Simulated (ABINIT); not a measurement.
# B2O3 (Cmc2_1): bands and cutoff in G0W0 with ABINIT, part 2 of 2

Wanted: a converged G0W0 gap of B2O3 (Cmc2_1), or an estimate of the limit.

ABINIT 10.8.3; PBEsol and many-body steps on it, plane waves. Known limits of the many-body steps: not at the basis limit; coarse k mesh.

So far. Step 3 (Screening, 3×3×2 mesh, 91 bands, screening to 68.6 eV): Local fields lower ε∞ by 4 %. On a Γ-centred mesh this coarse the value itself is usually too large, while a short band sum pulls it down. Step 4 (91 bands, 68.6 eV): The gap on the mesh goes from 8.55 eV to 11.11 eV, a correction of +2.55 eV.

**6. 127 bands, 90.6 eV**

This step: G0W0 on PBEsol, plane waves, norm-conserving pseudopotentials.

Contents of run.abi:

```
acell 3*1.0 Angstrom
rprim 
  3.908652957500 -2.309224812200 0.000000000000
  3.908652957500 2.309224812200 0.000000000000
  0.000000000000 0.000000000000 4.133428500000
ntypat 2
znucl 5 8
natom 10
typat 1 1 1 1 2 2 2 2 2 2
xred 
  0.324448730000 0.005559930000 0.432205470000
  0.675551270000 0.994440070000 0.932205470000
  0.005559930000 0.324448730000 0.932205470000
  0.994440070000 0.675551270000 0.432205470000
  0.245118930000 0.754881070000 0.499814370000
  0.754881070000 0.245118930000 0.999814370000
  0.660523020000 0.921122190000 0.581586350000
  0.339476980000 0.078877810000 0.081586350000
  0.921122190000 0.660523020000 0.081586350000
  0.078877810000 0.339476980000 0.581586350000
pp_dirpath "pseudos"
pseudos "B.upf, O.upf"
ecut 36
ngkpt 3 3 2
nshiftk 1
shiftk 0 0 0
kptopt 1
chksymbreak 0
istwfk *1
occopt 1
irdwfk 1
optdriver 4
nband 127
gwcalctyp 0
ecutsigx 36
symsigma 1
nkptgw 2
kptgw 
  0.0000000000 0.0000000000 0.5000000000
  0.0000000000 0.0000000000 0.0000000000
bdgw 
  23 26
  23 26
ecuteps 3.33
irdscr 1
ppmodel 1
indata_prefix "in"
outdata_prefix "out"
tmpdata_prefix "tmp"
```

The run is started by

```
$ OMP_NUM_THREADS=1 mpirun -n 4 abinit run.abi > log
```

Numbers of over 12 decimals in the logs are rounded to 6 here.

The program printed:

```text
.Version 10.8.3 of ABINIT. v10.8.2 released Aug 2026.

 Symmetries : space group Cm c 2_1 (# 36); Bravais oC (1-face-center ortho.)
[... echo of the input left out ...]
== DATASET  1 ==================================================================
-   mpi_nproc: 4, omp_nthreads: 1 (-1 if OMP is not activated)

--- !DatasetInfo
iteration_state: {dtset: 1, }
dimensions: {natom: 10, nkpt: 8, mband: 127, nsppol: 1, nspinor: 1, nspden: 1, mpw: 5220, }
cutoff_energies: {ecut:  36.0, pawecutdg:  -1.0, }
electrons: {nelect:   4.80000000E+01, charge:   0.00000000E+00, occopt:   1.00000000E+00, tsmear:   1.00000000E-02, }

 SIGMA: Calculation of the GW corrections

 Based on a program developped by R.W. Godby, V. Olevano, G. Onida, and L. Reining.
 Incorporated in ABINIT by V. Olevano, G.-M. Rignanese, and M. Torrent.
.Using double precision arithmetic ; gwpc =  8

[... cell and pseudopotentials left out ...]
--------------------------------------------------------------------------------

 ==== K-mesh for the wavefunctions ====
 Number of points in the irreducible wedge :     8
[... list of points left out ...]
 Together with  4 symmetry operations and time-reversal symmetry
 yields    18 points in the full Brillouin Zone.

 ==== Q-mesh for screening function ====
 Number of points in the irreducible wedge :     8
[... list of points left out ...]
 Together with  4 symmetry operations and time-reversal symmetry
 yields    18 points in the full Brillouin Zone.

 vcoul_init : cutoff-mode = AUXILIARY_FUNCTION
 q-points for optical limit:   1
     1)      0.000010    0.000020    0.000030
 setmesh: FFT mesh size selected  =    54x   54x   48
          total number of points  =       139968

 Number of electrons calculated from density =   48.0000; Expected =   48.0000
[...]
number of omega for Sigma on real axis              0
 max omega for Sigma on real axis  [eV]           0.00
 zcut for avoiding poles [eV]                     0.10

 EPSILON^-1 parameters (SCR file):
 dimension of the eps^-1 matrix on file            151
 dimension of the eps^-1 matrix used               151
 number of plane-waves for wavefunctions          5217
 number of bands                                   127
 number of q-points in IBZ                           8
 number of frequencies                               2
 number of real frequencies                          1
 number of imag frequencies                          1

 matrix elements of self-energy operator (all in [eV])

 Perturbative Calculation

--- !SelfEnergy_ee
iteration_state: {dtset: 1, }
kpoint     : [   0.000,    0.000,    0.500, ]
spin       : 1
KS_gap     :    8.934
QP_gap     :   12.057
Delta_QP_KS:    3.124
data: !SigmaeeData |
     Band     E0 <VxcDFT>   SigX SigC(E0)      Z dSigC/dE  Sig(E)    E-E0       E
       23   3.071 -20.366 -26.306   4.546   0.830  -0.204 -21.524  -1.158   1.913
       24   3.071 -20.365 -26.306   4.546   0.830  -0.204 -21.523  -1.158   1.913
       25  12.004 -13.974  -7.476  -4.215   0.861  -0.161 -12.008   1.966  13.970
[...]
--- !SelfEnergy_ee
iteration_state: {dtset: 1, }
kpoint     : [   0.000,    0.000,    0.000, ]
spin       : 1
KS_gap     :    8.796
QP_gap     :   11.251
Delta_QP_KS:    2.455
data: !SigmaeeData |
     Band     E0 <VxcDFT>   SigX SigC(E0)      Z dSigC/dE  Sig(E)    E-E0       E
[...]
25  11.626 -12.858  -7.486  -3.851   0.870  -0.150 -11.535   1.323  12.949
       26  12.200 -13.065  -6.778  -3.932   0.865  -0.156 -11.028   2.037  14.237

== END DATASET(S) ==============================================================
================================================================================

 -outvars: echo values of variables after computation  --------
           etotal      0.0000000000E+00
            nband         127
             nkpt           8
          spgroup          36
 [... the other variables as echoed above ...]

 Calculation completed.
```

Run time: 5.4 s. Hardware: 4 MPI ranks of Arm Neoverse V2, shared host; peak memory 0.7 GiB; 21 s of CPU time.

Numbers from this step:

| Item | Value |
| --- | --- |
| G0W0 gap on the points computed | 11.04 eV |
| starting gap on the mesh | 8.555 eV |
| k of the valence top | 0, 0, 0.5 |
| k of the conduction bottom | 0, 0, 0 |
| Z at the valence top | 0.83 |
| Z at the conduction bottom | 0.87 |
| least direct G0W0 gap on the computed points | 11.25 eV |

Against G0W0 in ABINIT (3×3×2 mesh, 91 bands, screening to 68.6 eV, Godby-Needs plasmon pole), the gap moves by −0.073 eV.

**7. Screening, 3×3×2 mesh, 183 bands, screening to 120.8 eV**

This step: RPA screening on PBEsol, plane waves, norm-conserving pseudopotentials.

run.abi: that of step 6 with these lines changed.

```diff
@@ -31,17 +31,8 @@
 irdwfk 1
-optdriver 4
-nband 127
-gwcalctyp 0
-ecutsigx 36
-symsigma 1
-nkptgw 2
-kptgw 
-  0.0000000000 0.0000000000 0.5000000000
-  0.0000000000 0.0000000000 0.0000000000
-bdgw 
-  23 26
-  23 26
-ecuteps 3.33
-irdscr 1
-ppmodel 1
+optdriver 3
+nband 183
+ecuteps 4.44
+inclvkb 2
+awtr 1
+symchi 1
 indata_prefix "in"
```

The program printed:

```text
.Version 10.8.3 of ABINIT. v10.8.2 released Aug 2026.

 Symmetries : space group Cm c 2_1 (# 36); Bravais oC (1-face-center ortho.)
[... echo of the input left out ...]
== DATASET  1 ==================================================================
-   mpi_nproc: 4, omp_nthreads: 1 (-1 if OMP is not activated)

--- !DatasetInfo
iteration_state: {dtset: 1, }
dimensions: {natom: 10, nkpt: 8, mband: 183, nsppol: 1, nspinor: 1, nspden: 1, mpw: 5220, }
cutoff_energies: {ecut:  36.0, pawecutdg:  -1.0, }
[...]
--------------------------------------------------------------------------------
[... chi0 elements left out ...]
 For q-point:  0.000010 0.000020 0.000030
  dielectric constant =   2.9138
  dielectric constant without local fields =   3.0965

  Average fulfillment of the sum rule on Im[epsilon] for q-point    1 :     72.46  [%]
[... wings left out ...]
  q-point number  2        q = ( 0.333333, 0.000000, 0.000000) [r.l.u.]
--------------------------------------------------------------------------------
[... chi0 elements left out ...]
  Average fulfillment of the sum rule on Im[epsilon] for q-point    2 :     78.60  [%]

 [... 6 further q-points ...]
```

Elapsed: 79 s, on 4 MPI ranks; peak memory 1.6 GiB; 5.2 min of CPU time.

Numbers from this step:

- ε∞ with local fields, on this mesh, along the program's q direction: 2.914
- the same without local fields: 3.096
- plasma frequency: 29.78 eV
- plane waves in the screening matrix: 217

**8. 183 bands, 120.8 eV**

This step: G0W0 on PBEsol, plane waves, norm-conserving pseudopotentials.

run.abi: that of step 7 with these lines changed.

```diff
@@ -31,8 +31,17 @@
 irdwfk 1
-optdriver 3
+optdriver 4
 nband 183
+gwcalctyp 0
+ecutsigx 36
+symsigma 1
+nkptgw 2
+kptgw 
+  0.0000000000 0.0000000000 0.5000000000
+  0.0000000000 0.0000000000 0.0000000000
+bdgw 
+  23 26
+  23 26
 ecuteps 4.44
-inclvkb 2
-awtr 1
-symchi 1
+irdscr 1
+ppmodel 1
 indata_prefix "in"
```

The program printed:

```text
.Version 10.8.3 of ABINIT. v10.8.2 released Aug 2026.

 Symmetries : space group Cm c 2_1 (# 36); Bravais oC (1-face-center ortho.)
[... echo of the input left out ...]
== DATASET  1 ==================================================================
-   mpi_nproc: 4, omp_nthreads: 1 (-1 if OMP is not activated)

--- !DatasetInfo
iteration_state: {dtset: 1, }
dimensions: {natom: 10, nkpt: 8, mband: 183, nsppol: 1, nspinor: 1, nspden: 1, mpw: 5220, }
cutoff_energies: {ecut:  36.0, pawecutdg:  -1.0, }
[...]
Band     E0 <VxcDFT>   SigX SigC(E0)      Z dSigC/dE  Sig(E)    E-E0       E
[...]
25  11.626 -12.858  -7.486  -3.934   0.867  -0.153 -11.611   1.248  12.873
       26  12.200 -13.065  -6.778  -4.141   0.863  -0.159 -11.214   1.851  14.052

== END DATASET(S) ==============================================================
================================================================================

 -outvars: echo values of variables after computation  --------
           etotal      0.0000000000E+00
            nband         183
             nkpt           8
          spgroup          36
 [... the other variables as echoed above ...]

 Calculation completed.
```

It took 9.2 s on 4 MPI ranks; peak memory 1.2 GiB; 36 s of CPU time.

This step gave:

```yaml
g0w0_gap_on_the_points_computed: 11.09 eV
starting_gap_on_the_mesh: 8.555 eV
k_of_the_valence_top: 0, 0, 0.5
k_of_the_conduction_bottom: 0, 0, 0
least_direct_g0w0_gap_on_the_computed_points: 11.30 eV
```

Against G0W0 in ABINIT (3×3×2 mesh, 127 bands, screening to 90.6 eV, Godby-Needs plasmon pole), the gap moves by +0.051 eV.

**9. Screening, 3×3×2 mesh, 260 bands, screening to 157 eV**

This step: RPA screening on PBEsol, plane waves, norm-conserving pseudopotentials.

run.abi: that of step 8 with these lines changed.

```diff
@@ -31,17 +31,8 @@
 irdwfk 1
-optdriver 4
-nband 183
-gwcalctyp 0
-ecutsigx 36
-symsigma 1
-nkptgw 2
-kptgw 
-  0.0000000000 0.0000000000 0.5000000000
-  0.0000000000 0.0000000000 0.0000000000
-bdgw 
-  23 26
-  23 26
-ecuteps 4.44
-irdscr 1
-ppmodel 1
+optdriver 3
+nband 260
+ecuteps 5.77
+inclvkb 2
+awtr 1
+symchi 1
 indata_prefix "in"
```

The program printed:

```text
.Version 10.8.3 of ABINIT. v10.8.2 released Aug 2026.

 Symmetries : space group Cm c 2_1 (# 36); Bravais oC (1-face-center ortho.)
[... echo of the input left out ...]
== DATASET  1 ==================================================================
-   mpi_nproc: 4, omp_nthreads: 1 (-1 if OMP is not activated)

--- !DatasetInfo
iteration_state: {dtset: 1, }
dimensions: {natom: 10, nkpt: 8, mband: 260, nsppol: 1, nspinor: 1, nspden: 1, mpw: 5220, }
cutoff_energies: {ecut:  36.0, pawecutdg:  -1.0, }
[...]
--------------------------------------------------------------------------------
[... chi0 elements left out ...]
 For q-point:  0.000010 0.000020 0.000030
  dielectric constant =   2.8916
  dielectric constant without local fields =   3.1002

  Average fulfillment of the sum rule on Im[epsilon] for q-point    1 :     80.15  [%]
[... wings left out ...]
  q-point number  2        q = ( 0.333333, 0.000000, 0.000000) [r.l.u.]
--------------------------------------------------------------------------------
[... chi0 elements left out ...]
  Average fulfillment of the sum rule on Im[epsilon] for q-point    2 :     84.80  [%]

 [... 6 further q-points ...]
```

The job ended after 2.3 min (4 MPI ranks; peak memory 2.2 GiB; 9.2 min of CPU time).

Numbers from this step:

```
ε∞ with local fields, on this mesh, along the program's q direction : 2.892
the same without local fields                                       : 3.100
plasma frequency                                                    : 29.78 eV
plane waves in the screening matrix                                 : 331
```

**10. 260 bands, 157 eV**

This step: G0W0 on PBEsol, plane waves, norm-conserving pseudopotentials.

run.abi: that of step 9 with these lines changed.

```diff
@@ -31,8 +31,17 @@
 irdwfk 1
-optdriver 3
+optdriver 4
 nband 260
+gwcalctyp 0
+ecutsigx 36
+symsigma 1
+nkptgw 2
+kptgw 
+  0.0000000000 0.0000000000 0.5000000000
+  0.0000000000 0.0000000000 0.0000000000
+bdgw 
+  23 26
+  23 26
 ecuteps 5.77
-inclvkb 2
-awtr 1
-symchi 1
+irdscr 1
+ppmodel 1
 indata_prefix "in"
```

The program printed:

```text
.Version 10.8.3 of ABINIT. v10.8.2 released Aug 2026.

 Symmetries : space group Cm c 2_1 (# 36); Bravais oC (1-face-center ortho.)
[... echo of the input left out ...]
== DATASET  1 ==================================================================
-   mpi_nproc: 4, omp_nthreads: 1 (-1 if OMP is not activated)

--- !DatasetInfo
iteration_state: {dtset: 1, }
dimensions: {natom: 10, nkpt: 8, mband: 260, nsppol: 1, nspinor: 1, nspden: 1, mpw: 5220, }
cutoff_energies: {ecut:  36.0, pawecutdg:  -1.0, }
[...]
Band     E0 <VxcDFT>   SigX SigC(E0)      Z dSigC/dE  Sig(E)    E-E0       E
[...]
25  11.626 -12.858  -7.486  -3.989   0.865  -0.156 -11.661   1.197  12.823
       26  12.200 -13.065  -6.778  -4.273   0.862  -0.160 -11.329   1.736  13.936

== END DATASET(S) ==============================================================
================================================================================

 -outvars: echo values of variables after computation  --------
           etotal      0.0000000000E+00
            nband         260
             nkpt           8
          spgroup          36
 [... the other variables as echoed above ...]

 Calculation completed.
```

The job ended after 22 s (4 MPI ranks; peak memory 1.9 GiB).

This step gave:

```yaml
g0w0_gap_on_the_points_computed: 11.18 eV
starting_gap_on_the_mesh: 8.555 eV
k_of_the_valence_top: 0, 0, 0.5
k_of_the_conduction_bottom: 0, 0, 0
least_direct_g0w0_gap_on_the_computed_points: 11.41 eV
```

Against G0W0 in ABINIT (3×3×2 mesh, 183 bands, screening to 120.8 eV, Godby-Needs plasmon pole), the gap moves by +0.095 eV.

**11. Screening, 3×3×2 mesh, 366 bands, screening to 201.4 eV**

This step: RPA screening on PBEsol, plane waves, norm-conserving pseudopotentials.

run.abi: that of step 10 with these lines changed.

```diff
@@ -31,17 +31,8 @@
 irdwfk 1
-optdriver 4
-nband 260
-gwcalctyp 0
-ecutsigx 36
-symsigma 1
-nkptgw 2
-kptgw 
-  0.0000000000 0.0000000000 0.5000000000
-  0.0000000000 0.0000000000 0.0000000000
-bdgw 
-  23 26
-  23 26
-ecuteps 5.77
-irdscr 1
-ppmodel 1
+optdriver 3
+nband 366
+ecuteps 7.4
+inclvkb 2
+awtr 1
+symchi 1
 indata_prefix "in"
```

The program printed:

```text
.Version 10.8.3 of ABINIT. v10.8.2 released Aug 2026.

 Symmetries : space group Cm c 2_1 (# 36); Bravais oC (1-face-center ortho.)
[... echo of the input left out ...]
== DATASET  1 ==================================================================
-   mpi_nproc: 4, omp_nthreads: 1 (-1 if OMP is not activated)

--- !DatasetInfo
iteration_state: {dtset: 1, }
dimensions: {natom: 10, nkpt: 8, mband: 366, nsppol: 1, nspinor: 1, nspden: 1, mpw: 5220, }
cutoff_energies: {ecut:  36.0, pawecutdg:  -1.0, }
[...]
--------------------------------------------------------------------------------
[... chi0 elements left out ...]
 For q-point:  0.000010 0.000020 0.000030
  dielectric constant =   2.8844
  dielectric constant without local fields =   3.1015

  Average fulfillment of the sum rule on Im[epsilon] for q-point    1 :     86.11  [%]
[... wings left out ...]
  q-point number  2        q = ( 0.333333, 0.000000, 0.000000) [r.l.u.]
--------------------------------------------------------------------------------
[... chi0 elements left out ...]
  Average fulfillment of the sum rule on Im[epsilon] for q-point    2 :     89.50  [%]

 [... 6 further q-points ...]
```

Run time: 3.7 min. Hardware: 4 MPI ranks; peak memory 2.9 GiB; 15 min of CPU time.

This step gave:

```yaml
eps_infinity_with_local_fields_on_this_mesh_along_the_program_s_q_direction: 2.884
the_same_without_local_fields: 3.102
plasma_frequency: 29.78 eV
plane_waves_in_the_screening_matrix: 469
```

**12. 366 bands, 201.4 eV**

This step: G0W0 on PBEsol, plane waves, norm-conserving pseudopotentials.

run.abi: that of step 11 with these lines changed.

```diff
@@ -31,8 +31,17 @@
 irdwfk 1
-optdriver 3
+optdriver 4
 nband 366
+gwcalctyp 0
+ecutsigx 36
+symsigma 1
+nkptgw 2
+kptgw 
+  0.0000000000 0.0000000000 0.5000000000
+  0.0000000000 0.0000000000 0.0000000000
+bdgw 
+  23 26
+  23 26
 ecuteps 7.4
-inclvkb 2
-awtr 1
-symchi 1
+irdscr 1
+ppmodel 1
 indata_prefix "in"
```

The program printed:

```text
.Version 10.8.3 of ABINIT. v10.8.2 released Aug 2026.

 Symmetries : space group Cm c 2_1 (# 36); Bravais oC (1-face-center ortho.)
[... echo of the input left out ...]
== DATASET  1 ==================================================================
-   mpi_nproc: 4, omp_nthreads: 1 (-1 if OMP is not activated)

--- !DatasetInfo
iteration_state: {dtset: 1, }
dimensions: {natom: 10, nkpt: 8, mband: 366, nsppol: 1, nspinor: 1, nspden: 1, mpw: 5220, }
cutoff_energies: {ecut:  36.0, pawecutdg:  -1.0, }
[...]
Band     E0 <VxcDFT>   SigX SigC(E0)      Z dSigC/dE  Sig(E)    E-E0       E
[...]
25  11.626 -12.858  -7.486  -4.052   0.864  -0.158 -11.717   1.141  12.766
       26  12.200 -13.065  -6.778  -4.365   0.861  -0.161 -11.409   1.656  13.856

== END DATASET(S) ==============================================================
================================================================================

 -outvars: echo values of variables after computation  --------
           etotal      0.0000000000E+00
            nband         366
             nkpt           8
          spgroup          36
 [... the other variables as echoed above ...]

 Calculation completed.
```

The job ended after 55 s (4 MPI ranks; peak memory 2.8 GiB).

Numbers from this step:

| Quantity | Value |
| --- | --- |
| G0W0 gap on the points computed | 11.25 eV |
| starting gap on the mesh | 8.555 eV |
| k of the valence top | 0, 0, 0.5 |
| k of the conduction bottom | 0, 0, 0 |
| least direct G0W0 gap on the computed points | 11.47 eV |

Against G0W0 in ABINIT (3×3×2 mesh, 260 bands, screening to 157 eV, Godby-Needs plasmon pole), the gap moves by +0.067 eV.

**13. Side by side**

Times are wall times on 4 MPI ranks of Arm Neoverse V2, shared host, good to a factor of about two. A run's time includes the screening step that it read.

```
                run   mesh  bands  screening cutoff (eV)  DFT gap (eV)  gap on the mesh (eV)  direct (eV)  ε∞ used     time
  91 bands, 68.6 eV  3×3×2     91                   68.6         8.555                11.109       11.310     2.93     37 s
 127 bands, 90.6 eV  3×3×2    127                   90.6         8.555                11.036       11.251     2.93     59 s
183 bands, 120.8 eV  3×3×2    183                  120.8         8.555                11.087       11.304     2.91     88 s
  260 bands, 157 eV  3×3×2    260                    157         8.555                11.182       11.407     2.89  2.7 min
366 bands, 201.4 eV  3×3×2    366                  201.4         8.555                11.249       11.470     2.88  4.6 min
```

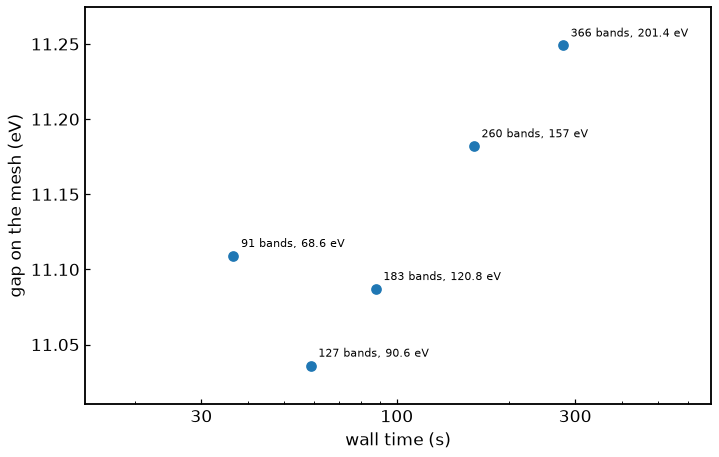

Result against wall time.

**14. Outcome**

```
91 bands, 68.6 eV   : 11.109 eV
127 bands, 90.6 eV  : 11.036 eV
183 bands, 120.8 eV : 11.087 eV
260 bands, 157 eV   : 11.182 eV
366 bands, 201.4 eV : 11.249 eV
known limits        : not at the basis limit; coarse k mesh
```

What this shows: From the first rung to the last the gap moves by +0.14 eV for 7.6 times the time. In the G0W0 runs levels were corrected at 2 k points alone, so a gap called «on the mesh» is the least over those, and an edge elsewhere would be missed. The 3×3×2 mesh is coarse for this cell, which bears on the long-range parts of exchange and screening.

[Paths, hosts, dates, memory and timing lines, banners, echoed tables and standing remarks are left out of the program output.]

[Logs are printed without paths, hosts, clocks, repeated set-up lines and the standing remarks that a program may print on its own settings, such as how far it seeks lower states.]

[Runs of the session that timed out or met a known fault of the program may be left out.]

[Hosts, paths, dates, database ids (printed as entryN), source tags and the programs' standing remarks are cut or masked in the printed files.]

[G0W0 gaps are taken among the corrected bands and points alone; a level outside them can change the order at an edge.]

[Where the unnamed code stands beside ABINIT at settings called matched, ABINIT's density can come from a denser mesh and the files from another edition; pairs whose starting gaps differed by over 0.03 eV were left out, so agreement reads better than it is.]
